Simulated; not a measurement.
## Phonon calculation, with input and output: CaSe (part 1 of 2)

System: CaSe (Fm-3m, 2 atoms in the cell).
Method: DFT, PBEsol, all-electron LAPW, no spin polarisation.

The structure derives from an entry of the Crystallography Open Database. Figures and captions count atoms from 1; the log counts them from 0 in places.

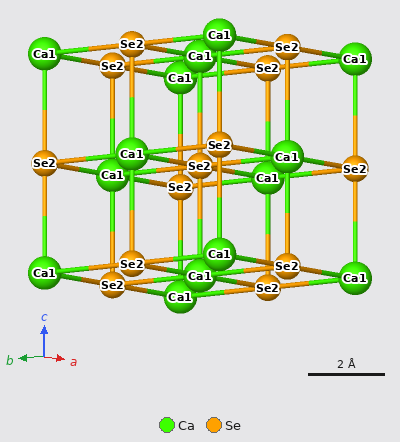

Figure 1. The structure as given in the input (ball-and-stick view of the cell 4 times as large as that of the calculation, set on its symmetry axes, seen at an oblique angle; atoms are numbered from 1 in the order of the input). Near neighbours in the crystal (not all of them lie inside the picture): Ca has 6 Se at 2.91 Å; Se has 6 Ca at 2.91 Å.

Input:
```yaml
crystal:
  lattice:
    - [0.0, 2.91475907237, 2.91475907237]
    - [2.91475907237, 0.0, 2.91475907237]
    - [2.91475907237, 2.91475907237, 0.0]
  atoms:
    - { symbol: Ca, position: [0.0, 0.0, 0.0] }
    - { symbol: Se, position: [0.5, 0.5, 0.5] }
kpoints:
  mp_grid: { grid: [6, 6, 6] }
scf:
  occupations: { method: methfessel_paxton, width: 0.15 }
  mixing: { algorithm: broyden, beta: 0.5 }
hamiltonian:
  xc: pbesol
  pseudopotentials: { kind: all_electron, lapw: { basis_error: 0.0005 } }
phonons:
  qmesh: [2, 2, 2]
  qpath:
    path:
      - [0.0, 0.0, 0.0]
      - [0.5, 0.0, 0.5]
      - [0.625, 0.25, 0.625]
      - [0.375, 0.375, 0.75]
      - [0.0, 0.0, 0.0]
      - [0.5, 0.5, 0.5]
      - [0.5, 0.25, 0.75]
      - [0.5, 0.0, 0.5]
    npoints: 6
  temperatures: { t_min: 0, t_max: 1000, t_step: 100 }
```

Run as:
```bash
dft run input.yaml --threads 2 --pin off --max-ram 6144MiB --backend cpu --events-out ev --progress --plain --runs-dir out
```

The program's output:
```
LAPW: plane waves up to 7.407 Å⁻¹, error target 5.0e-4 eV per atom; small_component_spin mean_spin; Ca in spheres of 1.395 Å, 16 of its electrons in bands, Dirac shells []; Se in spheres of 1.432 Å, 24 of its electrons in bands, Dirac shells [] (how accurate: hamiltonian.pseudopotentials.lapw.basis_error, Limitations)
Engine: dft, aarch64-unknown-linux-gnu
Pseudopotentials: kind: all_electron
Pseudopotential: Ca, LAPW, valence charge 16, lapw/all_electron/scalar/gaussian/Ca, Koelling and Harmon's equation, gaussian nucleus
Pseudopotential: Se, LAPW, valence charge 24, lapw/all_electron/scalar/gaussian/Se, Koelling and Harmon's equation, gaussian nucleus
Functional definition: PBEsol
  exchange = pbesol_x
  correlation = pbesol_c
Crystal: 4 atoms, lattice volume = 99.053 Å³
Basis set: ecut = 209.0125936572492 eV, 673 PW (Γ), FFT grids on a1, a2, −a1+a2+a3, exchange–correlation at level 2
Bands: 48, of which v1, the nominal top of the filled ones, is band 40 counted from 1 (39 counted from 0)
Symmetry: 32 space group operations
k-points: 20 of 108
Non-local potential: Ca, projectors of the file, none
Non-local potential: Se, projectors of the file, none
Initial density: superposition of atomic densities (chi_scale 0.1, normalization cell, long waves kept (reshape's long-wave potential 0.00 eV rms))
Initial wavefunctions: plane waves of lowest kinetic energy (no species holds an atomic orbital)
Functional: x = pbesol(κ = 0.804, μ = 0.12345679012345678), c = pbesol(β = 0.046)
iter 1 solved again at ethr=1.05e-3 eV; its pass at ethr=1.00e-1 eV (dr2=8.43e-1 eV) is discarded
SCF iter   1: F=—  HF=-169152.719299 eV  |F-HF|=—  |Δ(HF+E_count)|=         —  Δρ=2.11e-2  dr2=8.44e-1  ethr=1.05e-3  ⟨swp⟩=2.4  Hψ=5985  notcnv=0
preconditioner: auto → Resta (q_TF=auto, 2.633 Å⁻¹)  ε∞=3.5  [insulator: Δε(μ)=2.246 eV  Ē_g=9.358 eV  σ=0.150 eV  W_gap=1.00  n_scr=28 (ndim 8)  ℏωp=14.9 eV  f_vac=0.000  D(μ)=-0.00/eV (n_scr^D=0)  ε∞_Penn≈3.5]
SCF iter   2: F=—  HF=-169152.530171 eV  |F-HF|=—  |Δ(HF+E_count)|=   1.89e-1  S|Δr|=    0.00e0  Δρ=1.17e-2  dr2=2.60e-1  ethr=1.05e-3  ⟨swp⟩=2.0  Hψ=2863  notcnv=0  κ⁻¹=1.0e0(r=1)
SCF iter   3: F=—  HF=-169152.511788 eV  |F-HF|=—  |Δ(HF+E_count)|=   1.84e-2  S|Δr|=    0.00e0  Δρ=4.96e-3  dr2=4.78e-2  ethr=3.25e-4  ⟨swp⟩=2.0  Hψ=2938  notcnv=0  κ⁻¹=3.9e-2(r=2)
iter 4 solved again at ethr=1.09e-6 eV; its pass at ethr=5.98e-5 eV (dr2=8.69e-4 eV) is discarded
SCF iter   4: F=—  HF=-169152.520306 eV  |F-HF|=—  |Δ(HF+E_count)|=         —  Δρ=8.44e-4  dr2=8.70e-4  ethr=1.09e-6  ⟨swp⟩=2.0  Hψ=4923  notcnv=0  κ⁻¹=3.9e-2(r=2)
the basis was enlarged: its passes take 68.7 KiB over the memory plan, 2 of 2 planned eigensolver slots
SCF iter   5: F=—  HF=-169152.521151 eV  |F-HF|=—  |Δ(HF+E_count)|=   8.44e-4  S|Δr|=    0.00e0  Δρ=3.89e-4  dr2=1.27e-4  ethr=1.09e-6  ⟨swp⟩=2.8  Hψ=2992  notcnv=0  κ⁻¹=7.4e-4(r=3)
SCF iter   6: F=—  HF=-169152.521304 eV  |F-HF|=—  |Δ(HF+E_count)|=   1.53e-4  S|Δr|=    0.00e0  Δρ=1.43e-4  dr2=2.16e-5  ethr=1.59e-7  ⟨swp⟩=3.0  Hψ=3027  notcnv=0  κ⁻¹=4.5e-5(r=4)
SCF iter   7: F=—  HF=-169152.521320 eV  |F-HF|=—  |Δ(HF+E_count)|=   1.53e-5  S|Δr|=    0.00e0  Δρ=5.92e-5  dr2=5.01e-6  ethr=2.70e-8  ⟨swp⟩=3.0  Hψ=3005  notcnv=0  κ⁻¹=3.8e-6(r=5)
SCF iter   8: F=—  HF=-169152.521322 eV  |F-HF|=—  |Δ(HF+E_count)|=   2.94e-6  S|Δr|=    0.00e0  Δρ=9.09e-6  dr2=1.26e-7  ethr=6.26e-9  ⟨swp⟩=3.0  Hψ=3034  notcnv=0  κ⁻¹=3.7e-7(r=6)
SCF iter   9: F=—  HF=-169152.521323 eV  |F-HF|=—  |Δ(HF+E_count)|=   5.21e-8  S|Δr|=    0.00e0  Δρ=4.60e-6  dr2=1.98e-8  ethr=1.58e-10  ⟨swp⟩=3.0  Hψ=3019  notcnv=0  κ⁻¹=3.8e-8(r=7)
SCF iter  10: F=—  HF=-169152.521323 eV  |F-HF|=—  |Δ(HF+E_count)|=   4.42e-9  S|Δr|=    0.00e0  Δρ=1.27e-6  dr2=1.57e-9  ethr=2.47e-11  ⟨swp⟩=2.0  Hψ=2960  notcnv=0  κ⁻¹=1.1e-9(r=8)
SCF iter  11: F=-169152.521323 eV  HF=-169152.521323 eV  |F-HF|=0.00e0  |Δ(HF+E_count)|=    0.00e0  S|Δr|=    0.00e0  Δρ=2.68e-7  dr2=6.21e-11  ethr=1.05e-11 (applied; sched 1.96e-12)  ⟨swp⟩=2.0  Hψ=2960  notcnv=0
SCF 1 converged in 11 iterations: F = -169152.521323 eV  dr2 = 6.21e-11
Symmetry: 2 space group operations
k-points: 34 of 108 (time reversal used)
Initial density: handed on by an earlier stage of this run
Initial wavefunctions: plane waves of lowest kinetic energy (no species holds an atomic orbital; no wavefunctions were taken with the density)
iter 1 solved again at ethr=9.08e-8 eV; its pass at ethr=1.00e-1 eV (dr2=7.26e-5 eV) is discarded
SCF iter   1: F=—  HF=-169152.521137 eV  |F-HF|=—  |Δ(HF+E_count)|=         —  Δρ=1.66e-4  dr2=6.56e-5  ethr=9.08e-8  ⟨swp⟩=5.5  Hψ=13113  notcnv=0
preconditioner: auto → Resta (q_TF=auto, 2.633 Å⁻¹)  ε∞=3.7  [insulator: Δε(μ)=1.824 eV  Ē_g=9.032 eV  σ=0.150 eV  W_gap=1.00  n_scr=28 (ndim 8)  ℏωp=14.9 eV  f_vac=0.049  D(μ)=-0.00/eV (n_scr^D=0)  ε∞_Penn≈3.7]
SCF iter   2: F=—  HF=-169152.521121 eV  |F-HF|=—  |Δ(HF+E_count)|=   1.61e-5  S|Δr|=    0.00e0  Δρ=8.01e-5  dr2=1.35e-5  ethr=8.19e-8  ⟨swp⟩=2.0  Hψ=5032  notcnv=0  κ⁻¹=1.0e0(r=1)
iter 3 solved again at ethr=1.37e-9 eV; its pass at ethr=1.69e-8 eV (dr2=1.10e-6 eV) is discarded
SCF iter   3: F=—  HF=-169152.521119 eV  |F-HF|=—  |Δ(HF+E_count)|=   1.93e-6  S|Δr|=    0.00e0  Δρ=2.61e-5  dr2=1.09e-6  ethr=1.37e-9  ⟨swp⟩=2.0  Hψ=8365  notcnv=0  κ⁻¹=1.8e-2(r=2)
SCF iter   4: F=—  HF=-169152.521119 eV  |F-HF|=—  |Δ(HF+E_count)|=   1.56e-7  S|Δr|=    0.00e0  Δρ=3.87e-6  dr2=2.45e-8  ethr=1.37e-9  ⟨swp⟩=2.9  Hψ=5080  notcnv=0  κ⁻¹=6.3e-4(r=3)
SCF iter   5: F=—  HF=-169152.521119 eV  |F-HF|=—  |Δ(HF+E_count)|=   6.66e-9  S|Δr|=    0.00e0  Δρ=1.52e-6  dr2=4.16e-9  ethr=3.06e-11  ⟨swp⟩=2.1  Hψ=5034  notcnv=0  κ⁻¹=2.1e-4(r=4)
SCF iter   6: F=-169152.521119 eV  HF=-169152.521119 eV  |F-HF|=3.49e-10  |Δ(HF+E_count)|=  8.73e-11  S|Δr|=    0.00e0  Δρ=6.34e-7  dr2=5.95e-10  ethr=1.05e-11 (applied; sched 5.19e-12)  ⟨swp⟩=2.0  Hψ=5032  notcnv=0
SCF 2 converged in 6 iterations: F = -169152.521119 eV  dr2 = 5.95e-10
iter 1 solved again at ethr=2.27e-7 eV; its pass at ethr=1.00e-1 eV (dr2=1.82e-4 eV) is discarded
SCF iter   1: F=—  HF=-169152.521161 eV  |F-HF|=—  |Δ(HF+E_count)|=         —  Δρ=2.44e-4  dr2=1.75e-4  ethr=2.27e-7  ⟨swp⟩=4.8  Hψ=12713  notcnv=0
SCF iter   2: F=—  HF=-169152.521115 eV  |F-HF|=—  |Δ(HF+E_count)|=   4.58e-5  S|Δr|=    0.00e0  Δρ=1.28e-4  dr2=4.21e-5  ethr=2.19e-7  ⟨swp⟩=2.0  Hψ=5032  notcnv=0  κ⁻¹=1.0e0(r=1)
iter 3 solved again at ethr=4.83e-9 eV; its pass at ethr=5.27e-8 eV (dr2=3.87e-6 eV) is discarded
SCF iter   3: F=—  HF=-169152.521106 eV  |F-HF|=—  |Δ(HF+E_count)|=   9.56e-6  S|Δr|=    0.00e0  Δρ=4.63e-5  dr2=3.87e-6  ethr=4.83e-9  ⟨swp⟩=2.0  Hψ=8364  notcnv=0  κ⁻¹=2.5e-2(r=2)
SCF iter   4: F=—  HF=-169152.521106 eV  |F-HF|=—  |Δ(HF+E_count)|=   1.62e-7  S|Δr|=    0.00e0  Δρ=7.18e-6  dr2=5.40e-8  ethr=4.83e-9  ⟨swp⟩=2.0  Hψ=5032  notcnv=0  κ⁻¹=5.7e-4(r=3)
SCF iter   5: F=—  HF=-169152.521106 eV  |F-HF|=—  |Δ(HF+E_count)|=   4.29e-8  S|Δr|=    0.00e0  Δρ=2.83e-6  dr2=8.22e-9  ethr=6.75e-11  ⟨swp⟩=3.0  Hψ=5103  notcnv=0  κ⁻¹=1.1e-4(r=4)
SCF iter   6: F=-169152.521106 eV  HF=-169152.521106 eV  |F-HF|=8.44e-10  |Δ(HF+E_count)|=   6.84e-9  S|Δr|=    0.00e0  Δρ=9.23e-7  dr2=9.00e-10  ethr=1.09e-11 (applied; sched 1.03e-11)  ⟨swp⟩=3.0  Hψ=5165  notcnv=0
SCF 3 converged in 6 iterations: F = -169152.521106 eV  dr2 = 9.00e-10
Basis set: ecut = 209.0125936572492 eV, 675 PW (Γ), FFT grids on a1, a2, −a2+a3, exchange–correlation at level 2
Symmetry: 24 space group operations
k-points: 16 of 108
iter 1 solved again at ethr=1.05e-3 eV; its pass at ethr=1.00e-1 eV (dr2=8.43e-1 eV) is discarded
SCF iter   1: F=—  HF=-169152.719306 eV  |F-HF|=—  |Δ(HF+E_count)|=         —  Δρ=2.11e-2  dr2=8.44e-1  ethr=1.05e-3  ⟨swp⟩=2.4  Hψ=4786  notcnv=0
preconditioner: auto → Resta (q_TF=auto, 2.633 Å⁻¹)  ε∞=3.5  [insulator: Δε(μ)=2.246 eV  Ē_g=9.367 eV  σ=0.150 eV  W_gap=1.00  n_scr=28 (ndim 8)  ℏωp=14.9 eV  f_vac=0.000  D(μ)=-0.00/eV (n_scr^D=0)  ε∞_Penn≈3.5]
SCF iter   2: F=—  HF=-169152.530143 eV  |F-HF|=—  |Δ(HF+E_count)|=   1.89e-1  S|Δr|=    0.00e0  Δρ=1.17e-2  dr2=2.60e-1  ethr=1.05e-3  ⟨swp⟩=2.0  Hψ=2300  notcnv=0  κ⁻¹=1.0e0(r=1)
SCF iter   3: F=—  HF=-169152.511794 eV  |F-HF|=—  |Δ(HF+E_count)|=   1.83e-2  S|Δr|=    0.00e0  Δρ=4.96e-3  dr2=4.78e-2  ethr=3.25e-4  ⟨swp⟩=2.0  Hψ=2340  notcnv=0  κ⁻¹=3.9e-2(r=2)
iter 4 solved again at ethr=1.09e-6 eV; its pass at ethr=5.97e-5 eV (dr2=8.70e-4 eV) is discarded
SCF iter   4: F=—  HF=-169152.520306 eV  |F-HF|=—  |Δ(HF+E_count)|=         —  Δρ=8.44e-4  dr2=8.71e-4  ethr=1.09e-6  ⟨swp⟩=2.0  Hψ=3938  notcnv=0  κ⁻¹=3.9e-2(r=2)
the basis was enlarged: its passes take 68.7 KiB over the memory plan, 2 of 2 planned eigensolver slots
SCF iter   5: F=—  HF=-169152.521151 eV  |F-HF|=—  |Δ(HF+E_count)|=   8.45e-4  S|Δr|=    0.00e0  Δρ=3.89e-4  dr2=1.27e-4  ethr=1.09e-6  ⟨swp⟩=2.8  Hψ=2391  notcnv=0  κ⁻¹=7.4e-4(r=3)
SCF iter   6: F=—  HF=-169152.521304 eV  |F-HF|=—  |Δ(HF+E_count)|=   1.54e-4  S|Δr|=    0.00e0  Δρ=1.43e-4  dr2=2.16e-5  ethr=1.59e-7  ⟨swp⟩=3.0  Hψ=2421  notcnv=0  κ⁻¹=4.5e-5(r=4)
SCF iter   7: F=—  HF=-169152.521320 eV  |F-HF|=—  |Δ(HF+E_count)|=   1.53e-5  S|Δr|=    0.00e0  Δρ=5.92e-5  dr2=5.00e-6  ethr=2.70e-8  ⟨swp⟩=3.0  Hψ=2402  notcnv=0  κ⁻¹=3.8e-6(r=5)
SCF iter   8: F=—  HF=-169152.521322 eV  |F-HF|=—  |Δ(HF+E_count)|=   2.93e-6  S|Δr|=    0.00e0  Δρ=9.08e-6  dr2=1.26e-7  ethr=6.25e-9  ⟨swp⟩=3.0  Hψ=2425  notcnv=0  κ⁻¹=3.7e-7(r=6)
SCF iter   9: F=—  HF=-169152.521323 eV  |F-HF|=—  |Δ(HF+E_count)|=   5.22e-8  S|Δr|=    0.00e0  Δρ=4.59e-6  dr2=1.97e-8  ethr=1.58e-10  ⟨swp⟩=3.0  Hψ=2411  notcnv=0  κ⁻¹=3.8e-8(r=7)
SCF iter  10: F=—  HF=-169152.521323 eV  |F-HF|=—  |Δ(HF+E_count)|=   4.16e-9  S|Δr|=    0.00e0  Δρ=1.27e-6  dr2=1.55e-9  ethr=2.46e-11  ⟨swp⟩=2.0  Hψ=2368  notcnv=0  κ⁻¹=1.1e-9(r=8)
SCF iter  11: F=-169152.521323 eV  HF=-169152.521323 eV  |F-HF|=5.82e-11  |Δ(HF+E_count)|=  5.82e-11  S|Δr|=    0.00e0  Δρ=2.68e-7  dr2=6.27e-11  ethr=1.05e-11 (applied; sched 1.94e-12)  ⟨swp⟩=2.0  Hψ=2368  notcnv=0
SCF 4 converged in 11 iterations: F = -169152.521323 eV  dr2 = 6.27e-11
iter 1 solved again at ethr=5.83e-8 eV; its pass at ethr=1.00e-1 eV (dr2=4.66e-5 eV) is discarded
```

The run behind this took 1.8 min (wall time) on 2 threads of Arm Neoverse V1, with a peak memory of 0.47 GiB. The host was shared with other jobs. The program was a development build.
